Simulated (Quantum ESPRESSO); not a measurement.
# Ni3Pt: parallel and opposed starts, part 2 of 2

Wanted: the moments of Ni3Pt and the energy of each order that was tried.

Quantum ESPRESSO 7.5; PBE; plane waves with GBRV 1.5 PBE potentials, no spin-orbit coupling.

So far, absolute magnetization (μB): step 2 (run 1, typed as ferro +++) 2.72.

## (4) Run 3, typed as antiferro q=(1/2,1/2,1/2) +−+−+−

This order needs a doubled cell of 8 atoms.

The input, pw.in:

```
&CONTROL
  calculation = 'scf'
  prefix = 'pwscf'
  outdir = './tmp'
  pseudo_dir = './pseudo'
  disk_io = 'nowf'
/
&SYSTEM
  ibrav = 0
  celldm(1) = 8
  nat = 8
  ntyp = 3
  ecutwfc = 40
  ecutrho = 280
  nbnd = 85
  occupations = 'smearing'
  smearing = 'fd'
  degauss = 0.00367493
  nspin = 2
  starting_magnetization(1) = 0.0556
  starting_magnetization(2) = -0.0556
  starting_magnetization(3) = 0
/
&ELECTRONS
  conv_thr = 1.6d-08
  electron_maxstep = 150
  mixing_beta = 0.3
/
ATOMIC_SPECIES
Ni1    58.6934 ni_pbe_v1.4.uspp.F.UPF
Ni2    58.6934 ni_pbe_v1.4.uspp.F.UPF
Pt    195.0840 pt_pbe_v1.4.uspp.F.UPF
CELL_PARAMETERS alat
   1.7123596383785    0.0000000000000    0.0000000000000
   0.8561798191892    0.8561798191892    0.0000000000000
   0.8561798191892    0.0000000000000    0.8561798191892
ATOMIC_POSITIONS crystal
Ni1     0.0000000000    0.0000000000    0.5000000000
Ni2     0.5000000000    0.0000000000    0.5000000000
Ni1     0.5000000000    0.5000000000    0.5000000000
Ni2     0.0000000000    0.5000000000    0.5000000000
Ni1     0.0000000000    0.5000000000    0.0000000000
Ni2     0.5000000000    0.5000000000    0.0000000000
Pt      0.0000000000    0.0000000000    0.0000000000
Pt      0.5000000000    0.0000000000    0.0000000000
K_POINTS automatic
4 8 8 0 0 0
```

Run with:

```console
$ OMP_NUM_THREADS=1 mpirun -n 4 pw.x -nk 4 -in pw.in > pw.out
```

The program printed:

```text
     [... lines left out ...]
Program PWSCF v.7.5 starts
     [... lines left out ...]
     number of atoms/cell      =            8
     [... lines left out ...]
     number of electrons       =       140.00
     number of Kohn-Sham states=           85
     kinetic-energy cutoff     =      40.0000  Ry
     charge density cutoff     =     280.0000  Ry
     scf convergence threshold =      1.6E-08
     [... lines left out ...]
     12 Sym. Ops., with inversion, found
     [... lines left out ...]
     number of k points=    35  Fermi-Dirac smearing, width (Ry)=  0.0037
     [... lines left out ...]
     iteration # 23     ecut=    40.00 Ry     beta= 0.30
     [... lines left out ...]
     Magnetic moment per site  (integrated on atomic sphere of radius R)
     atom   1 (R=0.250)  charge= 16.8626  magn=  0.2786
     atom   2 (R=0.250)  charge= 16.8627  magn= -0.2787
     atom   3 (R=0.250)  charge= 16.8627  magn=  0.2786
     atom   4 (R=0.250)  charge= 16.8626  magn= -0.2787
     atom   5 (R=0.250)  charge= 16.8626  magn=  0.2786
     atom   6 (R=0.250)  charge= 16.8627  magn= -0.2787
     atom   7 (R=0.250)  charge= 13.3999  magn= -0.0021
     atom   8 (R=0.250)  charge= 13.4001  magn=  0.0020
     [... lines left out ...]
     the Fermi energy is    19.3214 ev
!    total energy              =   -2481.07844696 Ry
     estimated scf accuracy    <          9.7E-09 Ry
     smearing contrib. (-TS)   =      -0.01262613 Ry
     [... lines left out ...]
     total magnetization       =    -0.00 Bohr mag/cell
     absolute magnetization    =     1.81 Bohr mag/cell
     convergence has been achieved in  23 iterations
```

Run time: 2.4 min. Hardware: 4 MPI ranks of Intel Xeon Platinum 8488C (Sapphire Rapids), shared host; peak memory 0.83 GiB.

Spin moment in the atom's sphere by atom:

```
atom  spin moment in the atom's sphere (μB)
 Ni1                                  0.279
 Ni2                                 -0.279
 Ni3                                  0.279
 Ni4                                 -0.279
 Ni5                                  0.279
 Ni6                                 -0.279
 Pt7                                 -0.002
 Pt8                                  0.002
```

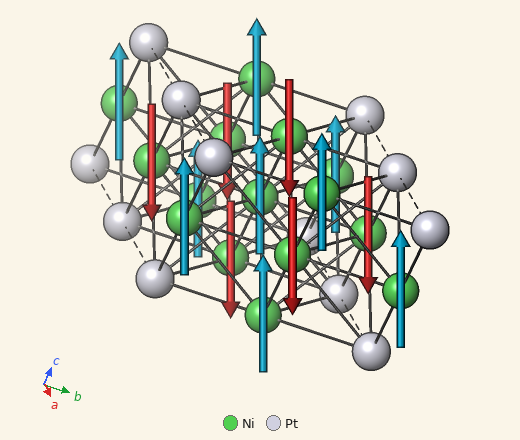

Spin moment in the atom's sphere as arrows, the longest 0.279 μB. Up and down stand for the sign. Arrows give size and sign along the axis of quantisation, drawn up and down the page. The two directions have two colours. Some periodic images of atoms are drawn too.

Numbers from this step:

```
smearing term TS       : 0.1718 eV
magnetization          : 0 μB
absolute magnetization : 1.808 μB
final state            : antiferromagnetic
```

## (5) Run 4, typed as antiferro q=(0,1/2,1/2) +−+−+−

This order needs a doubled cell of 8 atoms.

The input, pw.in:

```
&CONTROL
  calculation = 'scf'
  prefix = 'pwscf'
  outdir = './tmp'
  pseudo_dir = './pseudo'
  disk_io = 'nowf'
/
&SYSTEM
  ibrav = 0
  celldm(1) = 8
  nat = 8
  ntyp = 3
  ecutwfc = 40
  ecutrho = 280
  nbnd = 85
  occupations = 'smearing'
  smearing = 'fd'
  degauss = 0.00367493
  nspin = 2
  starting_magnetization(1) = 0.0556
  starting_magnetization(2) = -0.0556
  starting_magnetization(3) = 0
/
&ELECTRONS
  conv_thr = 1.6d-08
  electron_maxstep = 150
  mixing_beta = 0.3
/
ATOMIC_SPECIES
Ni1    58.6934 ni_pbe_v1.4.uspp.F.UPF
Ni2    58.6934 ni_pbe_v1.4.uspp.F.UPF
Pt    195.0840 pt_pbe_v1.4.uspp.F.UPF
CELL_PARAMETERS alat
   0.8561798191892    0.0000000000000    0.0000000000000
   0.0000000000000    1.7123596383785    0.0000000000000
   0.0000000000000    0.8561798191892    0.8561798191892
ATOMIC_POSITIONS crystal
Ni1     0.5000000000    0.7500000000    0.5000000000
Ni2     0.5000000000    0.2500000000    0.5000000000
Ni1     0.0000000000    0.0000000000    0.5000000000
Ni2     0.0000000000    0.5000000000    0.5000000000
Ni1     0.5000000000    0.2500000000    0.0000000000
Ni2     0.5000000000    0.7500000000    0.0000000000
Pt      0.0000000000    0.0000000000    0.0000000000
Pt      0.0000000000    0.5000000000    0.0000000000
K_POINTS automatic
8 4 8 0 0 0
```

The program printed:

```text
     [... lines left out ...]
Program PWSCF v.7.5 starts
     [... lines left out ...]
     number of atoms/cell      =            8
     [... lines left out ...]
     number of electrons       =       140.00
     number of Kohn-Sham states=           85
     kinetic-energy cutoff     =      40.0000  Ry
     charge density cutoff     =     280.0000  Ry
     scf convergence threshold =      1.6E-08
     [... lines left out ...]
      4 Sym. Ops. (no inversion) found
     [... lines left out ...]
     number of k points=    65  Fermi-Dirac smearing, width (Ry)=  0.0037
     [... lines left out ...]
     iteration # 54     ecut=    40.00 Ry     beta= 0.30
     [... lines left out ...]
     Magnetic moment per site  (integrated on atomic sphere of radius R)
     atom   1 (R=0.250)  charge= 16.8638  magn= -0.0021
     atom   2 (R=0.250)  charge= 16.8639  magn=  0.0024
     atom   3 (R=0.250)  charge= 16.8636  magn= -0.0009
     atom   4 (R=0.250)  charge= 16.8640  magn=  0.0010
     atom   5 (R=0.250)  charge= 16.8638  magn= -0.0021
     atom   6 (R=0.250)  charge= 16.8639  magn=  0.0024
     atom   7 (R=0.250)  charge= 13.3967  magn=  0.0000
     atom   8 (R=0.250)  charge= 13.3974  magn=  0.0000
     [... lines left out ...]
     the Fermi energy is    19.3132 ev
!    total energy              =   -2481.07815118 Ry
     estimated scf accuracy    <          6.5E-09 Ry
     smearing contrib. (-TS)   =      -0.01358103 Ry
     [... lines left out ...]
     total magnetization       =     0.00 Bohr mag/cell
     absolute magnetization    =     0.01 Bohr mag/cell
     convergence has been achieved in  54 iterations
```

Elapsed: 9.4 min, on 4 MPI ranks; peak memory 1 GiB.

This step gave:

| Quantity | Value |
| --- | --- |
| smearing term TS | 0.1848 eV |
| magnetization | 0 μB |
| absolute magnetization | 0.012 μB |
| final state | non-magnetic |
| largest moment | 0 μB |

## (6) Run 5 (antiferro q=(0,0,1/2) +−−++−)

This order needs a doubled cell of 8 atoms.

The input, pw.in:

```
&CONTROL
  calculation = 'scf'
  prefix = 'pwscf'
  outdir = './tmp'
  pseudo_dir = './pseudo'
  disk_io = 'nowf'
/
&SYSTEM
  ibrav = 0
  celldm(1) = 8
  nat = 8
  ntyp = 3
  ecutwfc = 40
  ecutrho = 280
  nbnd = 85
  occupations = 'smearing'
  smearing = 'fd'
  degauss = 0.00367493
  nspin = 2
  starting_magnetization(1) = 0.0556
  starting_magnetization(2) = -0.0556
  starting_magnetization(3) = 0
/
&ELECTRONS
  conv_thr = 1.6d-08
  electron_maxstep = 150
  mixing_beta = 0.3
/
ATOMIC_SPECIES
Ni1    58.6934 ni_pbe_v1.4.uspp.F.UPF
Ni2    58.6934 ni_pbe_v1.4.uspp.F.UPF
Pt    195.0840 pt_pbe_v1.4.uspp.F.UPF
CELL_PARAMETERS alat
   0.8561798191892    0.0000000000000    0.0000000000000
   0.0000000000000    0.8561798191892    0.0000000000000
   0.0000000000000    0.0000000000000    1.7123596383785
ATOMIC_POSITIONS crystal
Ni1     0.5000000000    0.0000000000    0.2500000000
Ni2     0.5000000000    0.0000000000    0.7500000000
Ni2     0.0000000000    0.5000000000    0.2500000000
Ni1     0.0000000000    0.5000000000    0.7500000000
Ni1     0.5000000000    0.5000000000    0.0000000000
Ni2     0.5000000000    0.5000000000    0.5000000000
Pt      0.0000000000    0.0000000000    0.0000000000
Pt      0.0000000000    0.0000000000    0.5000000000
K_POINTS automatic
8 8 4 0 0 0
```

The program printed:

```text
     [... lines left out ...]
Program PWSCF v.7.5 starts
     [... lines left out ...]
     number of atoms/cell      =            8
     [... lines left out ...]
     number of electrons       =       140.00
     number of Kohn-Sham states=           85
     kinetic-energy cutoff     =      40.0000  Ry
     charge density cutoff     =     280.0000  Ry
     scf convergence threshold =      1.6E-08
     [... lines left out ...]
      8 Sym. Ops. (no inversion) found
     [... lines left out ...]
     number of k points=    45  Fermi-Dirac smearing, width (Ry)=  0.0037
     [... lines left out ...]
     iteration # 49     ecut=    40.00 Ry     beta= 0.30
     [... lines left out ...]
     Magnetic moment per site  (integrated on atomic sphere of radius R)
     atom   1 (R=0.250)  charge= 16.8638  magn=  0.0034
     atom   2 (R=0.250)  charge= 16.8638  magn= -0.0035
     atom   3 (R=0.250)  charge= 16.8638  magn= -0.0035
     atom   4 (R=0.250)  charge= 16.8638  magn=  0.0034
     atom   5 (R=0.250)  charge= 16.8635  magn= -0.0009
     atom   6 (R=0.250)  charge= 16.8642  magn=  0.0006
     atom   7 (R=0.250)  charge= 13.3964  magn= -0.0001
     atom   8 (R=0.250)  charge= 13.3979  magn=  0.0000
     [... lines left out ...]
     the Fermi energy is    19.3132 ev
!    total energy              =   -2481.07815189 Ry
     estimated scf accuracy    <       0.00000001 Ry
     smearing contrib. (-TS)   =      -0.01358080 Ry
     [... lines left out ...]
     total magnetization       =    -0.00 Bohr mag/cell
     absolute magnetization    =     0.02 Bohr mag/cell
     convergence has been achieved in  49 iterations
```

Elapsed: 5.4 min, on 4 MPI ranks; peak memory 0.85 GiB.

This step gave:

```
smearing term TS       : 0.1848 eV
magnetization          : 0 μB
absolute magnetization : 0.017 μB
final state            : non-magnetic
largest moment         : 0 μB
```

## (7) Start 6: ferri ++−

The input, pw.in:

```
&CONTROL
  calculation = 'scf'
  prefix = 'pwscf'
  outdir = './tmp'
  pseudo_dir = './pseudo'
  disk_io = 'nowf'
/
&SYSTEM
  ibrav = 0
  celldm(1) = 8
  nat = 4
  ntyp = 3
  ecutwfc = 40
  ecutrho = 280
  nbnd = 45
  occupations = 'smearing'
  smearing = 'fd'
  degauss = 0.00367493
  nspin = 2
  starting_magnetization(1) = 0.0556
  starting_magnetization(2) = -0.0556
  starting_magnetization(3) = 0
/
&ELECTRONS
  conv_thr = 8d-09
  electron_maxstep = 150
  mixing_beta = 0.3
/
ATOMIC_SPECIES
Ni1    58.6934 ni_pbe_v1.4.uspp.F.UPF
Ni2    58.6934 ni_pbe_v1.4.uspp.F.UPF
Pt    195.0840 pt_pbe_v1.4.uspp.F.UPF
CELL_PARAMETERS alat
   0.8561798191892    0.0000000000000    0.0000000000000
   0.0000000000000    0.8561798191892    0.0000000000000
   0.0000000000000    0.0000000000000    0.8561798191892
ATOMIC_POSITIONS crystal
Ni1     0.5000000000    0.0000000000    0.5000000000
Ni1     0.0000000000    0.5000000000    0.5000000000
Ni2     0.5000000000    0.5000000000    0.0000000000
Pt      0.0000000000    0.0000000000    0.0000000000
K_POINTS automatic
8 8 8 0 0 0
```

The program printed:

```text
     [... lines left out ...]
Program PWSCF v.7.5 starts
     [... lines left out ...]
     number of atoms/cell      =            4
     [... lines left out ...]
     number of electrons       =        70.00
     number of Kohn-Sham states=           45
     kinetic-energy cutoff     =      40.0000  Ry
     charge density cutoff     =     280.0000  Ry
     scf convergence threshold =      8.0E-09
     [... lines left out ...]
     16 Sym. Ops., with inversion, found
     [... lines left out ...]
     number of k points=    75  Fermi-Dirac smearing, width (Ry)=  0.0037
     [... lines left out ...]
     iteration # 28     ecut=    40.00 Ry     beta= 0.30
     [... lines left out ...]
     Magnetic moment per site  (integrated on atomic sphere of radius R)
     atom   1 (R=0.250)  charge= 16.8636  magn=  0.0003
     atom   2 (R=0.250)  charge= 16.8636  magn=  0.0003
     atom   3 (R=0.250)  charge= 16.8637  magn= -0.0009
     atom   4 (R=0.250)  charge= 13.3968  magn= -0.0001
     [... lines left out ...]
     the Fermi energy is    19.3132 ev
!    total energy              =   -1240.53907632 Ry
     estimated scf accuracy    <          7.7E-09 Ry
     smearing contrib. (-TS)   =      -0.00679049 Ry
     [... lines left out ...]
     total magnetization       =    -0.00 Bohr mag/cell
     absolute magnetization    =     0.00 Bohr mag/cell
     convergence has been achieved in  28 iterations
```

It took 61 s on 4 MPI ranks; peak memory 0.5 GiB; 4.1 min of CPU time.

Read from the output:

| Item | Value |
| --- | --- |
| smearing term TS | 0.09239 eV |
| magnetization | 0 μB |
| absolute magnetization | 0 μB |
| final state | non-magnetic |
| largest moment | 0 μB |

## (8) Run 7, typed as no spin polarisation

The input, pw.in:

```
&CONTROL
  calculation = 'scf'
  prefix = 'pwscf'
  outdir = './tmp'
  pseudo_dir = './pseudo'
  disk_io = 'nowf'
/
&SYSTEM
  ibrav = 0
  celldm(1) = 8
  nat = 4
  ntyp = 2
  ecutwfc = 40
  ecutrho = 280
  nbnd = 45
  occupations = 'smearing'
  smearing = 'fd'
  degauss = 0.00367493
/
&ELECTRONS
  conv_thr = 8d-09
  electron_maxstep = 150
  mixing_beta = 0.3
/
ATOMIC_SPECIES
Ni     58.6934 ni_pbe_v1.4.uspp.F.UPF
Pt    195.0840 pt_pbe_v1.4.uspp.F.UPF
CELL_PARAMETERS alat
   0.8561798191892    0.0000000000000    0.0000000000000
   0.0000000000000    0.8561798191892    0.0000000000000
   0.0000000000000    0.0000000000000    0.8561798191892
ATOMIC_POSITIONS crystal
Ni      0.5000000000    0.0000000000    0.5000000000
Ni      0.0000000000    0.5000000000    0.5000000000
Ni      0.5000000000    0.5000000000    0.0000000000
Pt      0.0000000000    0.0000000000    0.0000000000
K_POINTS automatic
8 8 8 0 0 0
```

The program printed:

```text
     [... lines left out ...]
Program PWSCF v.7.5 starts
     [... lines left out ...]
     number of atoms/cell      =            4
     [... lines left out ...]
     number of electrons       =        70.00
     number of Kohn-Sham states=           45
     kinetic-energy cutoff     =      40.0000  Ry
     charge density cutoff     =     280.0000  Ry
     scf convergence threshold =      8.0E-09
     [... lines left out ...]
     48 Sym. Ops., with inversion, found
     [... lines left out ...]
     number of k points=    35  Fermi-Dirac smearing, width (Ry)=  0.0037
     [... lines left out ...]
     iteration # 13     ecut=    40.00 Ry     beta= 0.30
     [... lines left out ...]
     the Fermi energy is    19.3132 ev
!    total energy              =   -1240.53908537 Ry
     estimated scf accuracy    <          1.1E-09 Ry
     smearing contrib. (-TS)   =      -0.00679045 Ry
     [... lines left out ...]
     convergence has been achieved in  13 iterations
```

Run time: 9 s. Hardware: 4 MPI ranks; peak memory 0.36 GiB; 35 s of CPU time.

Read from the output:

| Quantity | Value |
| --- | --- |
| smearing term TS | 0.09239 eV |
| final state | non-magnetic (no spin polarisation) |

## (9) The states side by side

An order is kept where moments of 0.15 μB or more survive with the typed signs; meshes match where a doubled cell samples the same k points as the first cell.

Orders:

```
                           start        final state  typed order kept  energy over the lowest (meV a seeded atom)  largest site moment (μB)  net moment (μB a cell of the first run)  mesh matched  CPU time (s)
                       ferro +++      ferromagnetic               yes                                           0                    0.7306                                     2.42           yes         91.53
    antiferro q=(0,0,1/2) +-+-+-  antiferromagnetic                no                                       44.49                    0.2716                                  6.78e-4           yes         931.1
antiferro q=(1/2,1/2,1/2) +-+-+-  antiferromagnetic               yes                                       44.47                    0.2787                                        0           yes         580.1
  antiferro q=(0,1/2,1/2) +-+-+-       non-magnetic                no                                       45.14                  0.002368                                        0           yes          2243
    antiferro q=(0,0,1/2) +--++-       non-magnetic                no                                       45.14                  0.003545                                        0           yes          1288
                       ferri ++-       non-magnetic                no                                       45.14                   8.72e-4                                        0           yes         243.1
            no spin polarisation       non-magnetic                 -                                        45.1                         0                                        0           yes         34.77
```

## (10) Summary of results

```
lowest state found      : ferromagnetic (from ferro +++)
largest site moment     : 0.731 μB
next state with moments : antiferromagnetic, 44.5 meV a seeded atom higher
state without moments   : 45.1 meV a seeded atom higher
```

What this shows: 3 starts lost their moments. 1 start left the typed signs, so such an energy belongs to the state reached, not the one typed. This is the lowest of 7 collinear or spinless starts, no proof of the ground state.

[Logs and program files are shortened in this print: banners, set-up blocks, solver, clock and traceback lines can be left out without a mark of their own.]

[Logs are printed without paths, hosts, clocks, repeated set-up lines and the standing remarks that a program may print on its own settings, such as how far it seeks lower states.]

[Hosts, paths, dates, database ids (printed as entryN), source tags and the programs' standing remarks are cut or masked in the printed files.]

[Where a cell is said to come from a database of computed structures, the database is the Materials Project.]
